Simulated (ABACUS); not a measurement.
## Energy of KF along an even scaling of the cell

System: KF (Pm-3m, 2 atoms in the cell).
Method: Kohn-Sham DFT of a periodic cell, PBE, PseudoDojo NC SR 0.4.1 PBE standard, no spin polarisation (ABACUS 3.10.1).

The 7 runs differ only in the geometry, by an even scaling of the cell at fixed fractional positions. The structure derives from a Materials Project entry.

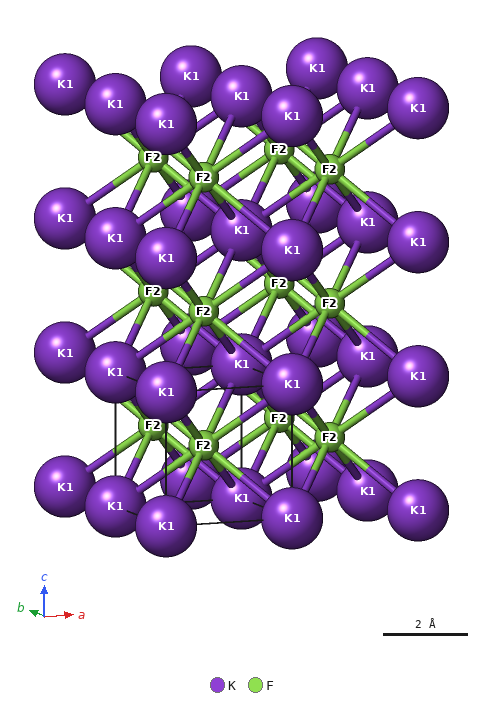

Figure 1. The structure of run 4 (ball-and-stick view of the cell of the calculation, repeated 2 × 2 × 3, seen slightly off an axis; atoms are numbered from 1 in the order of the input).

**The input of run 4**
```
INPUT_PARAMETERS
suffix              KF
calculation         scf
basis_type          lcao
pseudo_dir          ./
orbital_dir         ./
symmetry            1
dft_functional      pbe
ecutwfc             100
pseudo_rcut         10
nspin               1
nbands              12
ks_solver           genelpa
smearing_method     fd
smearing_sigma      0.00367493
scf_thr             1e-07
scf_nmax            100
mixing_type         broyden
mixing_beta         0.7
cal_force           1
cal_stress          1
out_mul             1
```

**File STRU of run 4**
```
ATOMIC_SPECIES
K 39.0983 K.upf
F 18.9984 F.upf

NUMERICAL_ORBITAL
K_confined-atom_10au_3s2p1d.orb
F_confined-atom_6au_2s2p1d.orb

LATTICE_CONSTANT
1.8897261246

LATTICE_VECTORS
3.2589550000 0.0000000000 0.0000000000
0.0000000000 3.2589550000 0.0000000000
0.0000000000 0.0000000000 3.2589550000

ATOMIC_POSITIONS
Direct

K
0.0
1
0.0000000000 0.0000000000 0.0000000000 1 1 1

F
0.0
1
0.5000000000 0.5000000000 0.5000000000 1 1 1
```

**File KPT of run 4**
```
K_POINTS
0
Gamma
8 8 8 0 0 0
```

Command:
```bash
OMP_NUM_THREADS=1 mpirun -np 4 abacus > log
```

Lattice vectors (Å) and fractional positions of run 4:
```
   3.258955    0.000000    0.000000
   0.000000    3.258955    0.000000
   0.000000    0.000000    3.258955
K   0.000000  0.000000  0.000000
F   0.500000  0.500000  0.500000
```

Run 6 differs from it as follows:
```diff
-3.2589550000 0.0000000000 0.0000000000
-0.0000000000 3.2589550000 0.0000000000
-0.0000000000 0.0000000000 3.2589550000
+3.3018409049 0.0000000000 0.0000000000
+0.0000000000 3.3018409049 0.0000000000
+0.0000000000 0.0000000000 3.3018409049
```

**Results, with one run withheld**

```tsv
run	volume per atom (Å³)	free energy per atom, from the lowest run given (meV)	pressure (GPa)	gap on the mesh (eV)
1	16.268	5.39	2.15	6.61
2	16.614	1.79	1.22	6.45
3	16.960	0.04	0.39	6.29
4	17.306	0.00	−0.34	6.15
5	17.652	1.47	−1.00	6.01
6	17.999	?	?	?
7	18.345	8.31	−2.12	5.75
```

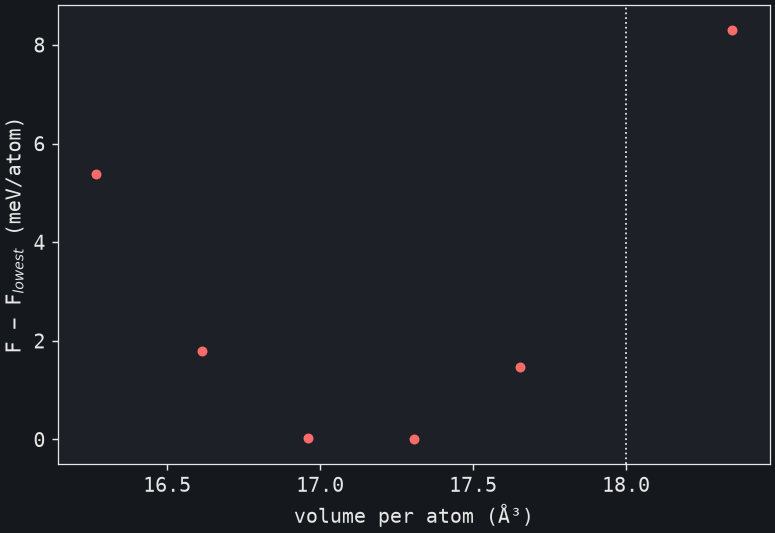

Figure 2. Free energy per atom of the runs given; the dotted line marks run 6.

What should run 6 give?

A cubic polynomial in V^(−2/3) (the Birch–Murnaghan form), fitted to the 6 runs given, misses them by at most 0.01 meV per atom. With x = V^(−2/3) − 0.15026 Å⁻², it reads F = −0.16888 − 61.497 x + 1.9362e+05 x² + 3.1429e+05 x³ (meV per atom). At run 6 it gives 4.29 meV per atom, and the run itself gives 4.26. The slope of the fit gives a pressure −dF/dV of −1.59 GPa there, and the run prints −1.59 GPa. The fit has its minimum at 17.141 Å³ per atom, where V d²F/dV² gives 36.4 GPa: the bulk modulus at this level, since symmetry fixes the shape and the positions. The gap on the mesh goes, without turning, from 6.61 eV in run 1 to 5.75 eV in run 7; run 6 has 5.88 eV. These are gaps of this functional on this mesh, which can miss the band edges; they aren't the measured gap.

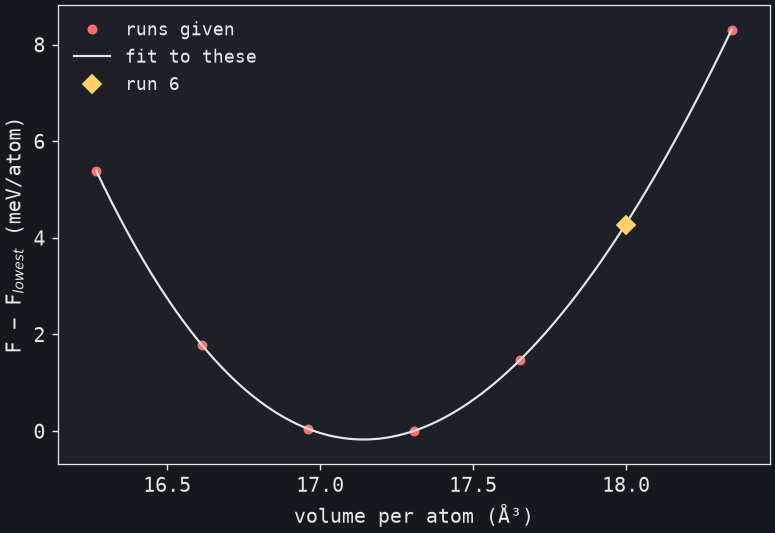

Figure 3. The fit and the withheld run.

**Some lines of the output (run 6)**
```
[...]
 E_Fermi        0.5020624239         6.8309097168
 E_Fermi        0.5142619124         6.9968922732
 E_Fermi        0.5033155759         6.8479597240
 E_Fermi        0.5070134533         6.8982719277
 E_Fermi        0.5064432874         6.8905144225
 E_Fermi        0.5065230910         6.8916002066
 E_Fermi        0.5065025271         6.8913204201
 E_Fermi        0.5065012791         6.8913034398
 E_KS(sigma->0) -109.6265239599      -1491.5453777877
 E_Fermi        0.5065015037         6.8913064954
 final etot is -1491.5453778 eV
 EFERMI = 6.8913064954 eV
 TOTAL-PRESSURE: -15.927340 KBAR
 !FINAL_ETOT_IS -1491.5453777876718959 eV
```

Notes: Points of doubt noted for this run: home made orbitals.

Wall time of the runs with 2 atoms in the input: PBE equation of state (6 runs), 5 to 5.8 s each; PBE single point, 5.5 s. They ran on 4 MPI ranks of AMD EPYC 7B13 (Zen 3). Each time covers all that its run computed. The hosts were shared with other jobs.
